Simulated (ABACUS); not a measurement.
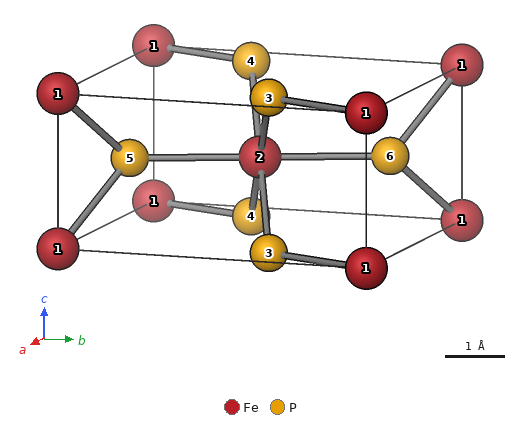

Figure 1. The input geometry (ball-and-stick view of the cell of the calculation, seen slightly off an axis; atoms are numbered from 1 in the order of the input). An atom can appear more than once, as a periodic image. Near neighbours in the periodic cell (some may lie outside the picture): Fe has 6 P at 2.24 Å; P has 3 Fe at 2.24 Å and 1 P at 2.23 Å.

## FeP₂: band-structure run (part 1 of 2)

The run: band-structure run of FeP₂ (Pnnm, 6 atoms in the cell). Method and program: Kohn-Sham DFT of a periodic cell, LDA, PseudoDojo NC SR 0.4.1 LDA standard, spin-polarised (ABACUS 3.10.1).

The structure derives from a Materials Project entry. It belongs to a series of runs on one base structure; here: bands on the converged density.

### The input
```
INPUT_PARAMETERS
suffix              FeP2
calculation         nscf
basis_type          pw
pseudo_dir          ./
symmetry            -1
dft_functional      pz
ecutwfc             90.0
pseudo_rcut         7
nspin               2
nbands              41
ks_solver           dav
smearing_method     fd
smearing_sigma      0.00367493
scf_thr             1e-08
scf_nmax            100
mixing_type         broyden
mixing_beta         0.4
init_chg            file
pw_diag_thr         1e-07
out_band            1
kpar                4
```

### File STRU
```
ATOMIC_SPECIES
Fe 55.8450 Fe.upf
P 30.9738 P.upf

LATTICE_CONSTANT
1.8897261246

LATTICE_VECTORS
4.9182237300 0.0000000000 0.0000000000
0.0000000000 5.6270302300 0.0000000000
0.0000000000 0.0000000000 2.7153652800

ATOMIC_POSITIONS
Direct

Fe
0.0
2
0.0000000000 0.0000000000 0.0000000000 1 1 1 mag 3
0.5000000000 0.5000000000 0.5000000000 1 1 1 mag 3

P
0.0
4
0.8290004600 0.6305996500 0.0000000000 1 1 1 mag 0
0.1709995400 0.3694003500 0.0000000000 1 1 1 mag 0
0.6709995400 0.1305996500 0.5000000000 1 1 1 mag 0
0.3290004600 0.8694003500 0.5000000000 1 1 1 mag 0
```

### File KPT
```
K_POINTS
16
Line
0.00000000 0.00000000 0.00000000 6 // G
0.00000000 0.00000000 0.50000000 6 // X
0.50000000 0.00000000 0.50000000 6 // S
0.50000000 0.00000000 0.00000000 6 // Y
0.00000000 0.00000000 0.00000000 6 // G
0.00000000 0.50000000 0.00000000 6 // Z
0.00000000 0.50000000 0.50000000 6 // U
0.50000000 0.50000000 0.50000000 6 // R
0.50000000 0.50000000 0.00000000 6 // T
0.00000000 0.50000000 0.00000000 1 // Z
0.50000000 0.00000000 0.00000000 6 // Y
0.50000000 0.50000000 0.00000000 1 // T
0.00000000 0.50000000 0.50000000 6 // U
0.00000000 0.00000000 0.50000000 1 // X
0.50000000 0.00000000 0.50000000 6 // S
0.50000000 0.50000000 0.50000000 1 // R
```

Hardware: 4 threads of Intel Xeon @ 2.50GHz (Skylake/Cascade Lake), 189 GiB of memory available, shared host.

Command:
```bash
OMP_NUM_THREADS=1 mpirun -np 4 abacus > log
```

### The program's output
```
ABACUS v3.10.1

               Atomic-orbital Based Ab-initio Computation at UStc

 ------------------------------------------------------------------------------------

 READING GENERAL INFORMATION
                           global_out_dir = OUT.FeP2/
                           global_in_card = INPUT
                               pseudo_dir = ./
                              orbital_dir =
                                    DSIZE = 4
                                    GSIZE = 1

 READING UNITCELL INFORMATION
                                    ntype = 2
                  lattice constant (Bohr) = 1.88973
              lattice constant (Angstrom) = 1

 READING ATOM TYPE 1
                               atom label = Fe
                      L=0, number of zeta = 1
                      L=1, number of zeta = 1
                      L=2, number of zeta = 1
             number of atom for this type = 2
               magnetization of element 1 = 3

 READING ATOM TYPE 2
                               atom label = P
                      L=0, number of zeta = 1
                      L=1, number of zeta = 1
                      L=2, number of zeta = 1
             number of atom for this type = 4
               magnetization of element 2 = 0

                        TOTAL ATOM NUMBER = 6
DIRECT COORDINATES
    atom                   x                   y                   z     mag                  vx                  vy                  vz
taud_Fe1            0.0000000000        0.0000000000        0.0000000000  3.0000        0.0000000000        0.0000000000        0.0000000000
taud_Fe2            0.5000000000        0.5000000000        0.5000000000  3.0000        0.0000000000        0.0000000000        0.0000000000
taud_P1            0.8290004600        0.6305996500        0.0000000000  0.0000        0.0000000000        0.0000000000        0.0000000000
taud_P2            0.1709995400        0.3694003500        0.0000000000  0.0000        0.0000000000        0.0000000000        0.0000000000
taud_P3            0.6709995400        0.1305996500        0.5000000000  0.0000        0.0000000000        0.0000000000        0.0000000000
taud_P4            0.3290004600        0.8694003500        0.5000000000  0.0000        0.0000000000        0.0000000000        0.0000000000

                          Volume (Bohr^3) = 507.122
                             Volume (A^3) = 75.1476

 Lattice vectors: (Cartesian coordinate: in unit of a_0)
             +4.91822                  +0                  +0
                   +0            +5.62703                  +0
                   +0                  +0            +2.71537
 Reciprocal vectors: (Cartesian coordinate: in unit of 2 pi/a_0)
            +0.203325                  -0                  +0
                   -0           +0.177714                  -0
                   +0                  -0           +0.368275
 The esolver type has been set to : ksdft_pw

                PAO radial cut off (Bohr) = 7

 Read in pseudopotential file is Fe.upf
                     pseudopotential type = NC
          exchange-correlation functional = SLAPWNOGXNOGC
                 nonlocal core correction = 1
                        valence electrons = 16
                                     lmax = 2
                           number of zeta = 4
                     number of projectors = 6
                           L of projector = 0
                           L of projector = 0
                           L of projector = 1
                           L of projector = 1
                           L of projector = 2
                           L of projector = 2
 XC functional updated to : pz
          exchange-correlation functional = PZ
                PAO radial cut off (Bohr) = 7

 Read in pseudopotential file is P.upf
                     pseudopotential type = NC
          exchange-correlation functional = SLAPWNOGXNOGC
                 nonlocal core correction = 1
                        valence electrons = 5
                                     lmax = 2
                           number of zeta = 2
                     number of projectors = 6
                           L of projector = 0
                           L of projector = 0
                           L of projector = 1
                           L of projector = 1
                           L of projector = 2
                           L of projector = 2
 XC functional updated to : pz
          exchange-correlation functional = PZ
     initial pseudo atomic orbital number = 36
 The readin total magnetization is 6

 SETUP THE ELECTRONS NUMBER
            electron number of element Fe = 16
      total electron number of element Fe = 32
             electron number of element P = 5
       total electron number of element P = 20
            AUTOSET number of electrons:  = 52
                           occupied bands = 26
                                   NBANDS = 41
                                   NLOCAL = 54

%%%%%%%%%%%%%%%%%%%%%%%%%%%%%%%%%%%%%%%%%%%%%%%%%%%%%%%%%%%%%%%%%%%%%%%%%%%%%%%%%%%%%%%%%%%%%%%%%%%%%%%%%%
 Warning: the number of valence electrons in pseudopotential > 8 for Fe: [Ar] 3d6 4s2
 Pseudopotentials with additional electrons can yield (more) accurate outcomes, but may be less efficient.
 If you're confident that your chosen pseudopotential is appropriate, you can safely ignore this warning.
%%%%%%%%%%%%%%%%%%%%%%%%%%%%%%%%%%%%%%%%%%%%%%%%%%%%%%%%%%%%%%%%%%%%%%%%%%%%%%%%%%%%%%%%%%%%%%%%%%%%%%%%%%

 SETUP THE PLANE WAVE BASIS
 energy cutoff for charge/potential (unit:Ry) = 360
            fft grid for charge/potential = [ 60, 72, 32 ]
                        fft grid division = [ 1, 1, 1 ]
        big fft grid for charge/potential = [ 60, 72, 32 ]
                                     nbxx = 138240
                                     nrxx = 138240

 SETUP PLANE WAVES FOR CHARGE/POTENTIAL
                    number of plane waves = 58551
                         number of sticks = 2837

 PARALLEL PW FOR CHARGE/POTENTIAL
     PROC   COLUMNS(POT)             PW
        1           2837          58551
 --------------- sum -------------------
        1           2837          58551
                            number of |g| = 8061
                                  max |g| = 32.5618
                                  min |g| = 0

----------- Double Check Mixing Parameters Begin ------------
mixing_type: broyden
mixing_beta: 0.4
mixing_gg0: 1
mixing_gg0_min: 0.1
mixing_beta_mag: 1.6
mixing_gg0_mag: 0
mixing_ndim: 8
----------- Double Check Mixing Parameters End ------------

 SETUP K-POINTS
                                    nspin = 2
                                   nkstot = 76
K-POINTS DIRECT COORDINATES
 KPOINTS    DIRECT_X    DIRECT_Y    DIRECT_Z  WEIGHT
       1  0.00000000  0.00000000  0.00000000  1.0000
       2  0.00000000  0.00000000  0.08333333  1.0000
       3  0.00000000  0.00000000  0.16666667  1.0000
       4  0.00000000  0.00000000  0.25000000  1.0000
       5  0.00000000  0.00000000  0.33333333  1.0000
       6  0.00000000  0.00000000  0.41666667  1.0000
       7  0.00000000  0.00000000  0.50000000  1.0000
       8  0.08333333  0.00000000  0.50000000  1.0000
       9  0.16666667  0.00000000  0.50000000  1.0000
      10  0.25000000  0.00000000  0.50000000  1.0000
      11  0.33333333  0.00000000  0.50000000  1.0000
      12  0.41666667  0.00000000  0.50000000  1.0000
      13  0.50000000  0.00000000  0.50000000  1.0000
      14  0.50000000  0.00000000  0.41666667  1.0000
      15  0.50000000  0.00000000  0.33333333  1.0000
      16  0.50000000  0.00000000  0.25000000  1.0000
      17  0.50000000  0.00000000  0.16666667  1.0000
      18  0.50000000  0.00000000  0.08333333  1.0000
      19  0.50000000  0.00000000  0.00000000  1.0000
      20  0.41666667  0.00000000  0.00000000  1.0000
      21  0.33333333  0.00000000  0.00000000  1.0000
      22  0.25000000  0.00000000  0.00000000  1.0000
      23  0.16666667  0.00000000  0.00000000  1.0000
      24  0.08333333  0.00000000  0.00000000  1.0000
      25  0.00000000  0.00000000  0.00000000  1.0000
      26  0.00000000  0.08333333  0.00000000  1.0000
      27  0.00000000  0.16666667  0.00000000  1.0000
      28  0.00000000  0.25000000  0.00000000  1.0000
      29  0.00000000  0.33333333  0.00000000  1.0000
      30  0.00000000  0.41666667  0.00000000  1.0000
[... 46 further k points ...]

           k-point number in this process = 19
       minimum distributed K point number = 19
                             nks(nspin=2) = 38
                          nkstot(nspin=2) = 152

[... K-POINTS CARTESIAN COORDINATES: 38 rows ...]

[... K-POINTS DIRECT COORDINATES: 38 rows ...]

 SETUP PLANE WAVES FOR WAVE FUNCTIONS
     energy cutoff for wavefunc (unit:Ry) = 90
              fft grid for wave functions = [ 60, 72, 32 ]
                    number of plane waves = 9093
                         number of sticks = 813

 PARALLEL PW FOR WAVE FUNCTIONS
     PROC   COLUMNS(POT)             PW
        1            813           9093
 --------------- sum -------------------
        1            813           9093

 SETUP NONLOCAL PSEUDOPOTENTIALS IN PLANE WAVE BASIS
 Fe non-local projectors:
 projector 1 L=0
 projector 2 L=0
 projector 3 L=1
 projector 4 L=1
 projector 5 L=2
 projector 6 L=2
 P non-local projectors:
 projector 1 L=0
 projector 2 L=0
 projector 3 L=1
 projector 4 L=1
 projector 5 L=2
 projector 6 L=2
      TOTAL NUMBER OF NONLOCAL PROJECTORS = 108

 Init Non-Local PseudoPotential table :
 Init Non-Local-Pseudopotential done.

                                     npwx = 7336

 Make real space PAO into reciprocal space.
       max mesh points in Pseudopotential = 701
     dq(describe PAO in reciprocal space) = 0.01
                                    max q = 1143

 number of pseudo atomic orbitals for Fe is 4
WARNING: norm of atomic wavefunction # 3 of atomic type Fe is 0.999979, renormalized
WARNING: norm of atomic wavefunction # 4 of atomic type Fe is 0.996939, renormalized

 number of pseudo atomic orbitals for P is 2
WARNING: norm of atomic wavefunction # 1 of atomic type P is 0.999978, renormalized
WARNING: norm of atomic wavefunction # 2 of atomic type P is 0.999007, renormalized

 -------------------------------------------
 NONSELF-CONSISTENT
 -------------------------------------------
                                 init_chg = file
 try to read charge from file
 Read in the charge density: OUT.FeP2//FeP2-CHARGE-DENSITY.restart

 PW ALGORITHM --------------- ION=   1  ELEC=   1--------------------------------

 k(1/152) Iter steps (avg)=20 threshold=1e-07
 k(2/152) Iter steps (avg)=18 threshold=1e-07
 k(3/152) Iter steps (avg)=20 threshold=1e-07
 k(4/152) Iter steps (avg)=15 threshold=1e-07
 k(5/152) Iter steps (avg)=16 threshold=1e-07
 k(6/152) Iter steps (avg)=14 threshold=1e-07

 k(7/152) Iter steps (avg)=15 threshold=1e-07

 k(8/152) Iter steps (avg)=15 threshold=1e-07
```
